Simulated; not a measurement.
**C₈H₁₄O₂: a spread of methods and bases**

Aim: run C₈H₁₄O₂ under a spread of inputs, and see what each costs and gives.

Method: the settings change from run to run; program: unnamed code, Gaussian basis.

**1. The molecule**

The structure was relaxed beforehand with PBE0-D4 in a triple-zeta def2 set.

SMILES `CC(=O)C(C(C)=O)C(C)C`, 24 atoms, charge 0, spin multiplicity 1.

Atoms are counted from 1 here; the program's logs count them from 0.

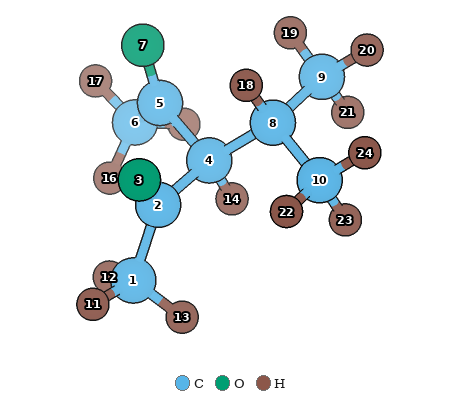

The structure; carbon blue, oxygen teal, hydrogen brown; atoms are numbered from 1 in the order of the file.

**2. r2SCAN50/pcseg-2**

Options: atoms shaken by 0.08 Å, density fitting with def2-universal-jkfit, D4 dispersion, high accuracy.

Contents of in.yaml:

```yaml
crystal:
  periodic: [false, false, false]
  atoms:
    - {symbol: C, position_ang: [1.110804, -0.102876, 2.393482]}
    - {symbol: C, position_ang: [1.332892, -0.079506, 1.094882]}
    - {symbol: O, position_ang: [2.331052, -0.632784, 0.497293]}
    - {symbol: C, position_ang: [0.082838, 0.115711, 0.103412]}
    - {symbol: C, position_ang: [0.163728, 1.530150, -0.395309]}
    - {symbol: C, position_ang: [-0.264450, 2.531558, 0.300693]}
    - {symbol: O, position_ang: [1.095220, 1.785092, -1.270401]}
    - {symbol: C, position_ang: [-0.049132, -0.862462, -1.052476]}
    - {symbol: C, position_ang: [-1.395906, -0.375242, -1.775713]}
    - {symbol: C, position_ang: [-0.157621, -2.284139, -0.628548]}
    - {symbol: H, position_ang: [2.225112, -0.422789, 2.908719]}
    - {symbol: H, position_ang: [0.798563, 0.692320, 2.801109]}
    - {symbol: H, position_ang: [0.580355, -0.842162, 2.783681]}
    - {symbol: H, position_ang: [-0.684207, -0.019344, 0.789262]}
    - {symbol: H, position_ang: [-1.324217, 2.415775, 0.241076]}
    - {symbol: H, position_ang: [-0.163444, 2.578452, 1.553094]}
    - {symbol: H, position_ang: [-0.021207, 3.649623, 0.104662]}
    - {symbol: H, position_ang: [0.870147, -0.819265, -1.652690]}
    - {symbol: H, position_ang: [-1.112904, 0.468162, -2.438877]}
    - {symbol: H, position_ang: [-1.298779, -1.092561, -2.655811]}
    - {symbol: H, position_ang: [-2.266987, -0.342233, -1.298479]}
    - {symbol: H, position_ang: [0.589092, -2.560615, -0.088065]}
    - {symbol: H, position_ang: [-1.225479, -2.409901, -0.028305]}
    - {symbol: H, position_ang: [-0.359460, -2.897627, -1.446078]}
basis:
  gaussian: {orbitals: pcseg-2, fitting: {mean_field: def2-universal-jkfit}}
hamiltonian: {xc: {name: r2SCAN50}, dispersion: d4}
accuracy: high
```

Command:

```sh
$ dft run in.yaml --threads 4 --pin off --events-out ev --progress --plain --max-ram 63488MiB --backend cuda --devices 0, --max-vram 37GiB
```

What it wrote:

```text
Functional definition: r2SCAN50
  name "r2SCAN50"
  cite "Bursch, Neugebauer, Ehlert & Grimme, J. Chem. Phys. 156, 134105 (2022) doi:10.1063/5.0086040"
  cite "Furness, Kaplan, Ning, Perdew & Sun, J. Phys. Chem. Lett. 11, 8208 (2020) doi:10.1021/acs.jpclett.0c02405"
  cite "Furness, Kaplan, Ning, Perdew & Sun, J. Phys. Chem. Lett. 11, 9248 (2020) doi:10.1021/acs.jpclett.0c03077"
  parent r2scan
  parameter a = 0.5
  parameter k0 = 0.174
  parameter k1 = 0.065
  parameter a1 = 4.9479
  exchange = (1 - a)*r2scan_x(k0 = k0, k1 = k1, a1 = a1) + a*exact_x
  correlation = r2scan_c
1006 factors; integrals over basis functions are off by at most 1.2e0 eV
mean field evaluation 1: about -12592.4029 eV, gradient 8.1e1 eV
mean field evaluation 2: about -12594.5864 eV, gradient 7.8e1 eV
mean field evaluation 4: about -12606.8300 eV, gradient 4.9e0 eV
mean field evaluation 8: about -12606.8871 eV, gradient 1.3e-1 eV
mean field evaluation 16: about -12606.8872 eV, gradient 1.0e-4 eV
mean field -12606.88715804 eV, -463.2945578030 hartree, gradient 2.8e-8 eV, S^2 0.000000; 0 other end points of the search recorded, 0 dependent functions left out
reference -12606.88715899 eV, -463.2945578379 hartree; 39, 39 occupied and 457, 457 virtual orbitals, 1006 factors
Total energy: -12607.11587075 eV, -463.3029628401 hartree
```

Run time: 5.5 s. Hardware: 1 × H100 (card shared with other runs) with 4 threads of AMD EPYC 7R13, shared host.

**3. revPBE/cc-pVTZ-DK**

Options: atoms shaken by 0.03 Å, the search for lower states set to full.

Contents of in.yaml:

```yaml
crystal:
  periodic: [false, false, false]
  atoms:
    - {symbol: C, position_ang: [1.155545, -0.254620, 2.366555]}
    - {symbol: C, position_ang: [1.343632, -0.279256, 0.886797]}
    - {symbol: O, position_ang: [2.390003, -0.621616, 0.368783]}
    - {symbol: C, position_ang: [0.094890, 0.138661, 0.052928]}
    - {symbol: C, position_ang: [0.301922, 1.539893, -0.382652]}
    - {symbol: C, position_ang: [-0.438671, 2.591097, 0.452139]}
    - {symbol: O, position_ang: [0.977809, 1.782611, -1.314077]}
    - {symbol: C, position_ang: [-0.103566, -0.763275, -1.119769]}
    - {symbol: C, position_ang: [-1.240115, -0.367092, -1.905786]}
    - {symbol: C, position_ang: [-0.227920, -2.330751, -0.668086]}
    - {symbol: H, position_ang: [2.167696, -0.398611, 2.891228]}
    - {symbol: H, position_ang: [0.711153, 0.750189, 2.709837]}
    - {symbol: H, position_ang: [0.436699, -1.007234, 2.677702]}
    - {symbol: H, position_ang: [-0.779114, 0.066520, 0.705030]}
    - {symbol: H, position_ang: [-1.476937, 2.504849, 0.372187]}
    - {symbol: H, position_ang: [-0.229254, 2.482438, 1.488741]}
    - {symbol: H, position_ang: [-0.180173, 3.585802, 0.110663]}
    - {symbol: H, position_ang: [0.868689, -0.707201, -1.714804]}
    - {symbol: H, position_ang: [-1.218634, 0.623790, -2.361330]}
    - {symbol: H, position_ang: [-1.426882, -1.078747, -2.768404]}
    - {symbol: H, position_ang: [-2.201953, -0.498093, -1.334258]}
    - {symbol: H, position_ang: [0.670945, -2.613901, -0.086099]}
    - {symbol: H, position_ang: [-1.134189, -2.396066, -0.018708]}
    - {symbol: H, position_ang: [-0.402504, -2.923386, -1.561091]}
basis:
  gaussian: {orbitals: cc-pVTZ-DK}
hamiltonian: {xc: {name: revPBE}}
scf: {lower_state_search: full}
output: {forces: true}
```

Same command.

What it wrote, cut to the lines that bear on the results:

```text
Functional definition: revPBE
  name "revPBE"
  cite "Zhang & Yang, Phys. Rev. Lett. 80, 890 (1998) doi:10.1103/PhysRevLett.80.890"
  cite "Perdew, Burke & Ernzerhof, Phys. Rev. Lett. 77, 3865 (1996) doi:10.1103/PhysRevLett.77.3865"
[...]
2494 factors; their error is unknown
[...]
mean field -12624.68151733 eV, -463.9484884454 hartree, gradient 1.6e-5 eV, S^2 0.000000; 0 other end points of the search recorded, 0 dependent functions left out
[...]
reference -12624.68158353 eV, -463.9484908783 hartree; 39, 39 occupied and 457, 457 virtual orbitals, 2494 factors
Total energy: -12624.68158353 eV, -463.9484908783 hartree
Relativity: scalar
Atom 0 at     1.155545    -0.254620     2.366555 Å, force     1.108849     1.500519     1.632121 eV/Å
Atom 1 at     1.343632    -0.279256     0.886797 Å, force    -0.147429    -0.038240    -0.204851 eV/Å
[...]
Atom 14 at    -1.476937     2.504849     0.372187 Å, force    -2.053902    -0.451055    -0.351638 eV/Å
Atom 15 at    -0.229254     2.482438     1.488741 Å, force     0.426328    -0.075494     1.226496 eV/Å
Atom 16 at    -0.180173     3.585802     0.110663 Å, force     0.285099     0.450997    -0.053532 eV/Å
Atom 17 at     0.868689    -0.707201    -1.714804 Å, force    -1.002377    -0.012027     0.412886 eV/Å
Atom 18 at    -1.218634     0.623790    -2.361330 Å, force     0.093712     0.294491     0.123879 eV/Å
Atom 19 at    -1.426882    -1.078747    -2.768404 Å, force     0.381537     0.524089     0.488486 eV/Å
Atom 20 at    -2.201953    -0.498093    -1.334258 Å, force     0.479319     0.428591    -0.123393 eV/Å
Atom 21 at     0.670945    -2.613901    -0.086099 Å, force    -0.357070    -0.211986    -0.423274 eV/Å
Atom 22 at    -1.134189    -2.396066    -0.018708 Å, force     0.387877    -0.213766    -0.198505 eV/Å
Atom 23 at    -0.402504    -2.923386    -1.561091 Å, force     0.207161    -0.380810    -0.155132 eV/Å
Dipole moment:    -0.681243     0.019936     0.566819 e Å
```

Run time: 4.7 s. Hardware: 1 × H100 (card shared with other runs) with 4 threads of AMD EPYC 7R13, shared host.

Largest force 4.277 eV/Å, dipole 4.26 D.

**4. PBE0-DH/def2-TZVP**

Options: charge -1, multiplicity 2.

Contents of in.yaml:

```yaml
crystal:
  periodic: [false, false, false]
  atoms:
    - {symbol: C, position_ang: [1.169808, -0.241015, 2.405202]}
    - {symbol: C, position_ang: [1.323365, -0.267858, 0.910786]}
    - {symbol: O, position_ang: [2.353758, -0.580312, 0.376460]}
    - {symbol: C, position_ang: [0.090624, 0.116780, 0.087020]}
    - {symbol: C, position_ang: [0.290703, 1.567788, -0.359771]}
    - {symbol: C, position_ang: [-0.417916, 2.622576, 0.442168]}
    - {symbol: O, position_ang: [0.977370, 1.836277, -1.309103]}
    - {symbol: C, position_ang: [-0.095181, -0.819045, -1.111591]}
    - {symbol: C, position_ang: [-1.297261, -0.400572, -1.945561]}
    - {symbol: C, position_ang: [-0.241797, -2.263378, -0.655345]}
    - {symbol: H, position_ang: [2.127882, -0.429289, 2.886100]}
    - {symbol: H, position_ang: [0.763796, 0.717554, 2.739234]}
    - {symbol: H, position_ang: [0.449276, -1.008554, 2.704923]}
    - {symbol: H, position_ang: [-0.788545, 0.074153, 0.740055]}
    - {symbol: H, position_ang: [-1.498495, 2.502827, 0.314916]}
    - {symbol: H, position_ang: [-0.213051, 2.506486, 1.509746]}
    - {symbol: H, position_ang: [-0.117603, 3.614328, 0.109226]}
    - {symbol: H, position_ang: [0.811173, -0.723414, -1.715091]}
    - {symbol: H, position_ang: [-1.189320, 0.612104, -2.337975]}
    - {symbol: H, position_ang: [-1.421175, -1.072078, -2.798252]}
    - {symbol: H, position_ang: [-2.219312, -0.447599, -1.356028]}
    - {symbol: H, position_ang: [0.636141, -2.609826, -0.107148]}
    - {symbol: H, position_ang: [-1.121308, -2.384988, -0.013770]}
    - {symbol: H, position_ang: [-0.372920, -2.922944, -1.516222]}
basis:
  gaussian: {orbitals: def2-TZVP}
total_charge: -1
magnetization: {spin_polarized: true, initial_magnetization: 1}
hamiltonian: {xc: {name: PBE0-DH}}
output: {forces: true}
```

Launched as before.

What it wrote, cut to the lines that bear on the results:

```text
Functional definition: PBE0-DH
  name "PBE0-DH"
  cite "Brémond & Adamo, J. Chem. Phys. 135, 024106 (2011) doi:10.1063/1.3604569"
  cite "Perdew, Burke & Ernzerhof, Phys. Rev. Lett. 77, 3865 (1996) doi:10.1103/PhysRevLett.77.3865"
[...]
2703 factors; integrals over basis functions are off by at most 1.2e-3 eV
[...]
mean field -12600.76717457 eV, -463.0696525588 hartree, gradient 9.9e-6 eV, S^2 0.764053; 2 other end points of the search recorded, 0 dependent functions left out
10 core orbitals not correlated: weight in the atoms' cores, before any rotation towards them, 1.000 or more for the frozen orbitals, at most 0.000 for the correlated occupied ones
reference -12600.76720310 eV, -463.0696536072 hartree; 30, 29 occupied and 354, 355 virtual orbitals, 2703 factors
second order -60.78910896 eV of doubles, -0.00000000 eV of singles
[...]
Atom 14 at    -1.498495     2.502827     0.314916 Å, force    -0.169630     0.149315     0.040077 eV/Å
Atom 15 at    -0.213051     2.506486     1.509746 Å, force    -0.064315     0.181611     0.100269 eV/Å
Atom 16 at    -0.117603     3.614328     0.109226 Å, force     0.009735     0.001434     0.035625 eV/Å
Atom 17 at     0.811173    -0.723414    -1.715091 Å, force    -0.080530     0.003369     0.070707 eV/Å
Atom 18 at    -1.189320     0.612104    -2.337975 Å, force     0.077568    -0.062940     0.126117 eV/Å
Atom 19 at    -1.421175    -1.072078    -2.798252 Å, force    -0.050276    -0.024331    -0.038547 eV/Å
Atom 20 at    -2.219312    -0.447599    -1.356028 Å, force     0.058702     0.013670    -0.011114 eV/Å
Atom 21 at     0.636141    -2.609826    -0.107148 Å, force    -0.045739     0.153417    -0.023686 eV/Å
Atom 22 at    -1.121308    -2.384988    -0.013770 Å, force     0.051730     0.026855    -0.020209 eV/Å
Atom 23 at    -0.372920    -2.922944    -1.516222 Å, force    -0.031092    -0.057161    -0.015506 eV/Å
Dipole moment:    -0.970490    -0.324413     0.326624 e Å
```

Run time: 10 s. Hardware: 1 × H100 (card shared with other runs) with 4 threads of AMD EPYC 7R13, shared host; peak host memory 3.2 GiB.

Largest force 3.364 eV/Å, ⟨S²⟩ 0.764.

**5. B97M-V/def2-SVP**

Set apart from the defaults: charge -1, multiplicity 2.

in.yaml: that of step 4 with these lines changed.

```diff
@@ -28,6 +28,6 @@
 basis:
-  gaussian: {orbitals: def2-TZVP}
+  gaussian: {orbitals: def2-SVP}
 total_charge: -1
 magnetization: {spin_polarized: true, initial_magnetization: 1}
-hamiltonian: {xc: {name: PBE0-DH}}
+hamiltonian: {xc: {name: B97M-V}}
 output: {forces: true}
```

Command:

```sh
$ dft run in.yaml --threads 4 --pin off --events-out ev --progress --plain --max-ram 63488MiB --backend cpu
```

What it wrote, cut to the lines that bear on the results:

```text
Functional definition: B97M-V
  name "B97M-V"
  cite "Mardirossian & Head-Gordon, J. Chem. Phys. 142, 074111 (2015) doi:10.1063/1.4907719"
  cite "Becke, J. Chem. Phys. 107, 8554 (1997) doi:10.1063/1.475007"
  cite "Vydrov & Van Voorhis, J. Chem. Phys. 133, 244103 (2010) doi:10.1063/1.3521275"
  # Of w^i u^j: cxij and so on, Table III.
[...]
  gx(w, u) = cx00 + cx01*u + cx02*u^2 + (cx10 + cx11*u)*w
  gss(w, u) = css00 + css02*u^2 + css10*w + (css32*w^3 + css42*w^4)*u^2
  gos(w, u) = cos00 + cos01*u + cos03*u^3 + cos10*w + cos32*w^3*u^2
[...]
      + integral(e_c_pw_mod_opposite_spin*gos(b97_w_opposite, b97_u_opposite)) + vv10(b, c)
2362 factors; their error is unknown
[...]
mean field -12607.47399519 eV, -463.3161236703 hartree, gradient 6.9e-5 eV, S^2 0.753821; 2 other end points of the search recorded, 0 dependent functions left out
[...]
Atom 14 at    -1.498495     2.502827     0.314916 Å, force    -0.527313     0.161725     0.083222 eV/Å
Atom 15 at    -0.213051     2.506486     1.509746 Å, force    -0.076989     0.181476     0.439191 eV/Å
Atom 16 at    -0.117603     3.614328     0.109226 Å, force     0.078288     0.252517    -0.052611 eV/Å
Atom 17 at     0.811173    -0.723414    -1.715091 Å, force     0.183251     0.064221    -0.057785 eV/Å
Atom 18 at    -1.189320     0.612104    -2.337975 Å, force     0.095131     0.164258     0.015655 eV/Å
Atom 19 at    -1.421175    -1.072078    -2.798252 Å, force    -0.114771    -0.164118    -0.260514 eV/Å
Atom 20 at    -2.219312    -0.447599    -1.356028 Å, force    -0.171315     0.006235     0.115178 eV/Å
Atom 21 at     0.636141    -2.609826    -0.107148 Å, force     0.156027     0.053419     0.091810 eV/Å
Atom 22 at    -1.121308    -2.384988    -0.013770 Å, force    -0.156025    -0.019824     0.133777 eV/Å
Atom 23 at    -0.372920    -2.922944    -1.516222 Å, force    -0.063883    -0.252951    -0.198267 eV/Å
Dipole moment:    -0.855279    -0.309236     0.256379 e Å
```

It took 22 s on 4 threads of AMD EPYC 7R13, shared host.

Largest force 3.850 eV/Å, ⟨S²⟩ 0.754.

**6. RPBE/6-31G***

in.yaml: that of step 5 with these lines changed.

```diff
@@ -28,6 +28,3 @@
 basis:
-  gaussian: {orbitals: def2-SVP}
-total_charge: -1
-magnetization: {spin_polarized: true, initial_magnetization: 1}
-hamiltonian: {xc: {name: B97M-V}}
-output: {forces: true}
+  gaussian: {orbitals: "6-31G*"}
+hamiltonian: {xc: {name: RPBE}}
```

Launched as before.

What it wrote:

```text
Functional definition: RPBE
  name "RPBE"
  cite "Hammer, Hansen & Nørskov, Phys. Rev. B 59, 7413 (1999) doi:10.1103/PhysRevB.59.7413"
  cite "Perdew, Burke & Ernzerhof, Phys. Rev. Lett. 77, 3865 (1996) doi:10.1103/PhysRevLett.77.3865"
  parameter kappa = 0.804
  parameter beta = 0.06672455060314922
  exchange = rpbe_x(kappa = kappa, mu = beta*pi^2/3)
  correlation = pbe_c(beta = beta)
2214 factors; their error is unknown
mean field evaluation 1: about -12600.6867 eV, gradient 9.1e1 eV
mean field evaluation 2: about -12570.5328 eV, gradient 1.5e2 eV
mean field evaluation 4: about -12618.9017 eV, gradient 7.2e0 eV
mean field evaluation 8: about -12619.0171 eV, gradient 2.2e-1 eV
mean field evaluation 16: about -12618.8505 eV, gradient 5.6e-4 eV
mean field -12618.85052625 eV, -463.7342034757 hartree, gradient 6.2e-5 eV, S^2 0.000000; 0 other end points of the search recorded, 0 dependent functions left out
reference -12618.85055535 eV, -463.7342045451 hartree; 39, 39 occupied and 139, 139 virtual orbitals, 2214 factors
Total energy: -12618.85055535 eV, -463.7342045451 hartree
```

It took 2.1 s on 4 threads of AMD EPYC 7R13, shared host.

**7. B97M-V/STO-3G**

Set apart from the defaults: multiplicity 3, atoms shaken by 0.15 Å.

Contents of in.yaml:

```yaml
crystal:
  periodic: [false, false, false]
  atoms:
    - {symbol: C, position_ang: [0.994973, -0.311875, 2.157000]}
    - {symbol: C, position_ang: [1.489442, -0.159311, 0.673411]}
    - {symbol: O, position_ang: [2.260298, -0.320545, 0.245208]}
    - {symbol: C, position_ang: [-0.129649, 0.095168, 0.237560]}
    - {symbol: C, position_ang: [0.375406, 1.644987, -0.409886]}
    - {symbol: C, position_ang: [-0.373341, 2.560370, 0.307616]}
    - {symbol: O, position_ang: [1.087306, 1.782291, -1.093932]}
    - {symbol: C, position_ang: [-0.309399, -0.734905, -1.356176]}
    - {symbol: C, position_ang: [-1.230086, -0.104777, -1.605231]}
    - {symbol: C, position_ang: [-0.239954, -2.293992, -0.571766]}
    - {symbol: H, position_ang: [2.215891, -0.428866, 3.225236]}
    - {symbol: H, position_ang: [0.375832, 0.964527, 2.623842]}
    - {symbol: H, position_ang: [0.324237, -0.875835, 2.931210]}
    - {symbol: H, position_ang: [-0.887598, -0.035630, 0.886070]}
    - {symbol: H, position_ang: [-1.561624, 2.653881, 0.391546]}
    - {symbol: H, position_ang: [-0.266791, 2.560968, 1.304830]}
    - {symbol: H, position_ang: [-0.100905, 3.403621, 0.316879]}
    - {symbol: H, position_ang: [0.797474, -0.755299, -1.786028]}
    - {symbol: H, position_ang: [-1.177605, 0.405143, -2.342931]}
    - {symbol: H, position_ang: [-1.135033, -1.078205, -3.116589]}
    - {symbol: H, position_ang: [-2.310307, -0.371989, -1.263969]}
    - {symbol: H, position_ang: [0.418589, -2.298976, 0.131349]}
    - {symbol: H, position_ang: [-0.874915, -2.337182, 0.149962]}
    - {symbol: H, position_ang: [-0.473479, -2.907208, -1.712508]}
basis:
  gaussian: {orbitals: STO-3G}
magnetization: {spin_polarized: true, initial_magnetization: 2}
hamiltonian: {xc: {name: B97M-V}}
output: {forces: true}
```

Same command.

What it wrote, cut to the lines that bear on the results:

```text
Functional definition: B97M-V
  name "B97M-V"
  cite "Mardirossian & Head-Gordon, J. Chem. Phys. 142, 074111 (2015) doi:10.1063/1.4907719"
  cite "Becke, J. Chem. Phys. 107, 8554 (1997) doi:10.1063/1.475007"
  cite "Vydrov & Van Voorhis, J. Chem. Phys. 133, 244103 (2010) doi:10.1063/1.3521275"
  # Of w^i u^j: cxij and so on, Table III.
[...]
  gx(w, u) = cx00 + cx01*u + cx02*u^2 + (cx10 + cx11*u)*w
  gss(w, u) = css00 + css02*u^2 + css10*w + (css32*w^3 + css42*w^4)*u^2
  gos(w, u) = cos00 + cos01*u + cos03*u^3 + cos10*w + cos32*w^3*u^2
[...]
      + integral(e_c_pw_mod_opposite_spin*gos(b97_w_opposite, b97_u_opposite)) + vv10(b, c)
923 factors; integrals over basis functions are off by at most 4.1e-5 eV
[...]
mean field -12416.29088955 eV, -456.2902741266 hartree, gradient 5.1e-5 eV, S^2 2.010345; 1 other end points of the search recorded, 0 dependent functions left out
[...]
Atom 14 at    -1.561624     2.653881     0.391546 Å, force     3.024989    -1.111699    -1.770098 eV/Å
Atom 15 at    -0.266791     2.560968     1.304830 Å, force     1.125467    -2.795624     5.441495 eV/Å
Atom 16 at    -0.100905     3.403621     0.316879 Å, force     4.650257    15.339072    -2.834703 eV/Å
Atom 17 at     0.797474    -0.755299    -1.786028 Å, force    -3.053632     1.089585     0.251471 eV/Å
Atom 18 at    -1.177605     0.405143    -2.342931 Å, force    -0.325282     8.944610   -10.587149 eV/Å
Atom 19 at    -1.135033    -1.078205    -3.116589 Å, force    -0.033096    -1.835217    -2.673818 eV/Å
Atom 20 at    -2.310307    -0.371989    -1.263969 Å, force     2.476665     0.844997    -0.562940 eV/Å
Atom 21 at     0.418589    -2.298976     0.131349 Å, force     8.957089    -0.941176     2.844727 eV/Å
Atom 22 at    -0.874915    -2.337182     0.149962 Å, force    -8.644308    -0.690912     3.842771 eV/Å
Atom 23 at    -0.473479    -2.907208    -1.712508 Å, force     1.604385     0.853254     5.547642 eV/Å
Dipole moment:    -0.376923     0.185319     0.295834 e Å
```

It took 9.5 s on 4 threads of AMD EPYC 7R13, shared host.

Largest force 104.427 eV/Å, dipole 2.47 D, ⟨S²⟩ 2.010.

(Part 1 of 2 ends here.)
